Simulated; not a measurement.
# The vacancy V_K (site 2) in K2SO4 (Cmcm) at charge +1, part 2 of 2

How does the lattice of K2SO4 (Cmcm) respond to V_K (site 2) at charge +1, and which states lie at the filling edge? The model is a cell of 56 host atoms with 1 K taken out.

Plane-wave PAW DFT, PBEsol; relaxation and single points of a defect supercell at fixed charge in a uniform background.

So far: Starting point; Geometry, PBEsol.

### 3. Single point on the relaxed structure

Level of this step: plane-wave PAW DFT, PBEsol; single point of a charged defect supercell on the structure relaxed with PBEsol.

The relaxed structure is kept and the sampling changed to a 2×2×2 shifted mesh. This run also reports how far each state near the gap is spread, and the spin density at the nuclei.

The sampling is now a 2×2×2 shifted mesh.

qp1_M2.point/input.yaml reads:

```yaml
crystal:
  checkpoint: "../qp1_M2.relax_smeared.run"
  host: checkpoint
total_charge: 1
basis:
  ecutwfc: 420
  xc_grid: 2
hamiltonian:
  xc: pbesol
kpoints:
  mp_grid: { grid: [2, 2, 2], shift: [0.5, 0.5, 0.5] }
magnetization:
  spin_polarized: true
  initial_magnetization: 2
  spin_locking: { lock_magnetization: hard }
scf:
  occupations: { method: fermi_dirac, width: 0.01 }
  max_iter: 100
output:
  forces: true
  eigenvalues: true
  charged_corrections:
    epsilon: [2.29, 2.31, 2.28]
    static_epsilon: [[24.79, 0.0, 0.03], [0.0, 5.68, 0.0], [0.03, 0.0, 6.17]]
    defect_position: [0.564869, 0.244619, 0.767043]
  eigenstates: { localisation: true }
  populations: true
  efg: {}
checkpoint:
  read: "../qp1_M2.relax_smeared.run"
  write: "../qp1_M2.point.run"
  compress: false
  write_wavefunctions: false
  write_every: 100000
```

The run is started by

```sh
$ dft run input.yaml --threads 4 --pin off --max-ram 7536MiB --backend cpu --events-out ev --progress --plain --runs-dir out
```

Numbers of over 12 decimals in the logs are rounded to 6 here.

What it wrote:

```text
[...]
crystal.checkpoint: the structure is that of <dir>, a `relax` run, at its step 14: its result, under pbesol at a charge of 1 e; 55 atoms read, 0 with a starting moment; crystal.structure_sha256 for this input is
[...]
Crystal: 55 atoms, lattice volume = 918.986 Å³
Basis set: ecut = 420 eV, 17985 PW (Γ), exchange–correlation on 180×144×160 points (8 copies of the dense FFT grid, shifted against one another)
Bands: 243, of which v1, the nominal top of the filled ones, is band 187 counted from 1 (186 counted from 0)
Symmetry: 1 space group operations
[...]
k-points: 4 of 8 (time reversal used)
[...]
Stability of the state it starts from, as read at its close in the collinear treatment: not read negative (Ritz values of 1 − χ₀K, real part plus size of imaginary part, from 0.96 to 1.0, by its mixing steps under no symmetry); [...]
Starting moments: Σ|m| = 2 μB on 55 of 55 sites; this step starts from the density that it was given
[...]
iter 1 solved again at ethr=1.42e-5 eV; its pass at ethr=3.10e-3 eV (dr2=5.31e-2 eV) is discarded
SCF iter   1: F=—  HF=-47792.127790 eV  |F-HF|=—  |Δ(HF+E_count)|=         —  Δρ=2.21e-3 (↑5.37e-5 ↓2.21e-3)  dr2=5.26e-2  dr2_m=1.03e-2  M=2.000 μB ∫|m|=2.214 μB  β_m=0.30  ethr=1.42e-5  ⟨swp⟩=8.0  Hψ=12868  notcnv=0
[...]
spin=Collinear: Kerker preconditioning applied to the charge; magnetization (m = ρ↑ − ρ↓) channel mixes plain (no charge-response kernel on spin).
SCF iter   2: F=—  HF=-47792.126186 eV  |F-HF|=—  |Δ(HF+E_count)|=   1.60e-3  Δρ=1.48e-3 (↑2.89e-4 ↓1.48e-3)  dr2=2.67e-2  dr2_m=4.30e-3  M=2.000 μB ∫|m|=2.213 μB  β_m=0.28  ethr=1.41e-5  ⟨swp⟩=2.9  Hψ=2330  notcnv=0
[...]
SCF iter  28: F=-47792.124692 eV  HF=-47792.124692 eV  |F-HF|=8.09e-9  |Δ(HF+E_count)|=  1.46e-10  Δρ=4.57e-7 (↑1.91e-7 ↓4.57e-7)  dr2=1.22e-8  dr2_m=4.11e-10  M=2.000 μB ∫|m|=2.212 μB  ethr=3.61e-12  ⟨swp⟩=2.0  Hψ=2644  notcnv=0
SCF 1 converged in 28 iterations: F = -47792.124692 eV  dr2 = 1.22e-8
[...]
SCF converged after 28 iterations
[...]
Magnetization: 2.0000 μB (188.0000 up, 186.0000 down)
Absolute magnetization: 2.2128 μB (∫|ρ↑−ρ↓|, with the PAW one-centre terms)
[...]
Per-site moments (μB) at R_I (Å): [(-0.000326595, 1.101828), (-0.000330983, 1.155758), (-0.000346063, 1.152103), [... 52 left out ...]
Free energy (F): -47792.124692 eV
[...]
Internal energy: -47792.110952 eV  (E = F + TS)
E sigma→0 (E₀):  -47792.117822 eV
Entropy (-TS):   -0.013740 eV (-0.250 meV/atom)
Fermi energy:    2.665236 (↑ 5.380980, ↓ 2.665236) eV
[...]
--- Forces (eV/Å), atoms counted from 1 ---
  atom   1  K     -0.01389047    -0.00204217    -0.00305629
  atom   2  K      0.00796262     0.00215741     0.00051065
  [... 14 atoms left out ...]
  atom  17  S      0.10044701     0.07136452     0.02899141
  [... 1 atom left out ...]
  atom  19  S      0.01759337    -0.01785904    -0.08849271
  [... 5 atoms left out ...]
  atom  25  O     -0.03071657    -0.01080437    -0.01238106
  atom  26  O     -0.02863650     0.02897450    -0.01932152
  [... 4 atoms left out ...]
  atom  31  O      0.01616397    -0.00748815    -0.00422360
  [... 1 atom left out ...]
  atom  33  O      0.02979009    -0.00136641    -0.00362615
  [... 7 atoms left out ...]
  atom  41  O     -0.02130233    -0.02428863     0.00349278
  [... 1 atom left out ...]
  atom  43  O     -0.01073207     0.00503303     0.02035368
  [... 10 atoms left out ...]
  atom  54  O     -0.00557465     0.00929917     0.02216318
  atom  55  O     -0.02691285     0.01126869    -0.02290419
  max |Σ_I F_I| component: 1.42e-5 eV/Å
--- PAW observables at the nuclei: V_zz in 10²¹ V/m², potentials from the cell's mean, atoms counted from 1 ---
  [... 32 lines on atoms farther from the defect left out ...]
  atom  17  S  V_zz =    +0.366302   η = 0.6203   by run symmetry: allowed
            electrostatic potential = -1623.679391 V   contact ρ = 19687.589728 e/Å³   contact ρ_s (e/Å³): all electrons -0.110734, valence -0.116140
  [... 2 lines on atoms farther from the defect left out ...]
  atom  19  S  V_zz =    +0.366392   η = 0.3419   by run symmetry: allowed
[...]
atom  25  O  V_zz =   +12.013689   η = 0.1518   by run symmetry: allowed
[...]
atom  26  O  V_zz =   +12.102116   η = 0.0833   by run symmetry: allowed
[...]
atom  31  O  V_zz =   +12.576942   η = 0.0877   by run symmetry: allowed
[...]
atom  33  O  V_zz =   +11.243882   η = 0.3058   by run symmetry: allowed
[...]
atom  41  O  V_zz =   +11.864830   η = 0.0874   by run symmetry: allowed
[...]
atom  43  O  V_zz =   +11.956356   η = 0.0847   by run symmetry: allowed
[...]
atom  54  O  V_zz =   +11.842178   η = 0.1328   by run symmetry: allowed
[...]
atom  55  O  V_zz =   +11.797176   η = 0.1077   by run symmetry: allowed
[...]
--- Charged-cell corrections in eV (Makov–Payne, q = +1.000 e, ε = [2.290, 2.310, 2.280] of the electrons, [[24.790, 0.000, 0.030], [0.000, 5.680, 0.000], [0.030, 0.000, 6.170]] with the ions) ---
[...]
F Makov-Payne    = n/a  (the rows are of the electrons' constant alone; dft place-levels tells what screens the charge)
[...]
--- Band table (eV; the first three rows and the last of 8) ---
[...]
[... further k-points left out ...]
--- Löwdin populations: 55 sites ---
  site symbol       q [e]    m [muB]
     0      K      8.1854    -0.0013
     1      K      8.1788    -0.0012
  [... 14 atoms left out ...]
    16      S      3.5596    -0.0115
  [... 1 atom left out ...]
    18      S      3.5541    -0.0111
  [... 5 atoms left out ...]
    24      O      6.8000     0.0636
    25      O      6.8047     0.0523
  [... 4 atoms left out ...]
    30      O      6.8295     0.0153
  [... 1 atom left out ...]
    32      O      6.7594     0.0965
  [... 7 atoms left out ...]
    40      O      6.8027     0.0647
  [... 1 atom left out ...]
    42      O      6.8045     0.0646
  [... 10 atoms left out ...]
    53      O      6.8005     0.0768
    54      O      6.7994     0.0788
  spilling = 0.013629 (of n_electrons = 374.000000)
```

Run time: 4.2 min. Hardware: 4 threads of Arm Neoverse V1, shared host; peak memory 4.6 GiB.

Under PBEsol at a 2×2×2 shifted mesh the largest force component on this structure is 0.14 eV/Å, so it isn't at rest in these settings.

States next to the filling edge at the first k-point, on the run's own zero (eigenstates.tsv). The participation number counts the atoms that a state is spread over, of 55; bands count from 0.

```csv
spin,band,energy (eV),occupation,participation,largest share on,share
down,180,2.558,1.00,20.8,O42,0.11
down,181,2.565,1.00,23.7,O42,0.07
down,182,2.588,1.00,16.1,O34,0.16
down,183,2.604,1.00,22.1,O30,0.10
down,184,2.626,0.98,17.6,O34,0.14
down,185,2.645,0.89,26.2,O55,0.07
down,186,2.678,0.21,21.9,O52,0.09
down,187,2.719,0.00,25.9,O34,0.06
down,188,8.225,0.00,50.7,K4,0.03
down,189,9.610,0.00,44.9,K6,0.04
down,190,9.656,0.00,44.9,K5,0.05
up,182,2.468,1.00,19.2,O29,0.11
up,183,2.482,1.00,24.6,O30,0.07
up,184,2.496,1.00,29.8,O41,0.06
up,185,2.508,1.00,25.6,O34,0.07
up,186,2.520,1.00,20.3,O34,0.11
up,187,2.537,1.00,26.5,O55,0.07
up,188,8.206,0.00,50.8,K4,0.03
up,189,9.588,0.00,45.2,K6,0.04
up,190,9.636,0.00,45.3,K5,0.05
up,191,9.915,0.00,46.7,K4,0.04
up,192,10.135,0.00,40.3,O53,0.05
```

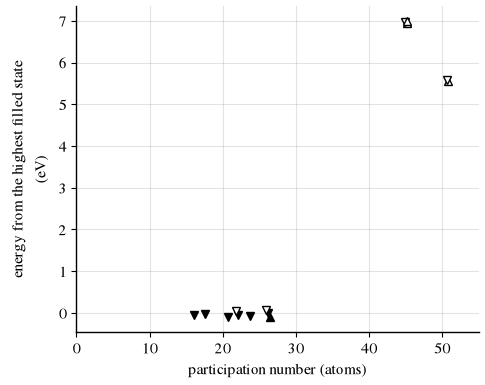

States next to the filling edge at the first k-point: energy against spread. Filled marks are occupied, open marks empty; triangles up and down are the spins.

Valence electrons by atom (Löwdin), nearest atoms first, with the excess over far atoms of the same element, which can also hold differences between inequivalent host sites (the log counts sites from 0):

```csv
atom,distance from the centre (Å),electrons,excess
O33,2.96,6.759,-0.046
O25,3.03,6.800,-0.005
O41,3.05,6.803,-0.002
O54,3.05,6.800,-0.004
O43,3.12,6.805,0.000
O55,3.14,6.799,-0.006
O26,3.15,6.805,0.000
S19,3.39,3.554,-0.017
```

The largest moments in the atoms' spheres: O34 0.08, O24 0.08, O29 0.08, O52 0.07, O30 0.07, O33 0.07 μB.

Isotropic hyperfine couplings from the contact spin densities (Fermi contact term with core polarisation, no dipolar part), the largest:

```
atom  isotope  distance from the centre (Å)  contact spin density (e/Å³)  A (MHz)
 S17      33S                          3.43                       -0.111     -2.8
 S19      33S                          3.39                       -0.108     -2.7
 S18      33S                          3.56                       -0.107     -2.7
 S16      33S                          6.54                      -0.0998     -2.5
 S23      33S                          3.84                      -0.0968     -2.5
 S21      33S                          6.61                      -0.0901     -2.3
 S20      33S                          4.44                      -0.0852     -2.2
 S22      33S                          6.59                      -0.0825     -2.1
 O24      17O                          6.37                       0.0286     -1.3
 O29      17O                          5.87                       0.0284     -1.3
```

### 4. Results

* charge: +1
* total moment: 2.00 μB, locked in the input
* energy gained in the first finished relaxation of this state as set up: 1.63 eV, from the randomly displaced start
* largest displacement from the ideal sites: 0.38 Å
* atoms nearest to the centre: O 2.96, O 3.03, O 3.05, O 3.05, O 3.12, O 3.14, O 3.15 Å
* states at the filling edge: filled in part
* largest moment in an atom's sphere: 0.08 μB on O34; 2 others come within a tenth of that

In words: At charge +1 the cell relaxes by 1.63 eV from its start (a figure that depends in part on that start) in its first finished relaxation; after the last one (PBEsol) atoms stand up to 0.38 Å from the ideal sites. The energy fell by 1.632 eV from the randomly displaced start; against the sites as typed, O47 ends farthest off, by 0.38 Å, once the mean shift is taken out. Under PBEsol at a 2×2×2 shifted mesh, some levels at the filling edge are filled in part, under a smearing of 0.01 eV. Under PBEsol the spin or a carrier reads as spread out; as far as it is, those hyperfine couplings shrink as the cell grows and aren't those of a centre alone. Fixed occupations did not converge here, and a width of 0.01 eV did. Keep in mind: PBEsol makes the gap too small and tends to spread out bound carriers; force components of up to 0.14 eV/Å remain in a run at the final settings.

[Logs are printed without paths, hosts, clocks, repeated set-up lines and the standing remarks that a program may print on its own settings, such as how far it seeks lower states.]

[Hosts, paths, dates, database ids (printed as entryN), source tags and the programs' standing remarks are cut or masked in the printed files.]

[A defect's name tells the site on which it was built; relaxed atoms can leave that site.]

[For some hosts the program warned that the k-mesh of the response run may be too coarse for force constants and the static dielectric constant; such warnings are not shown here.]
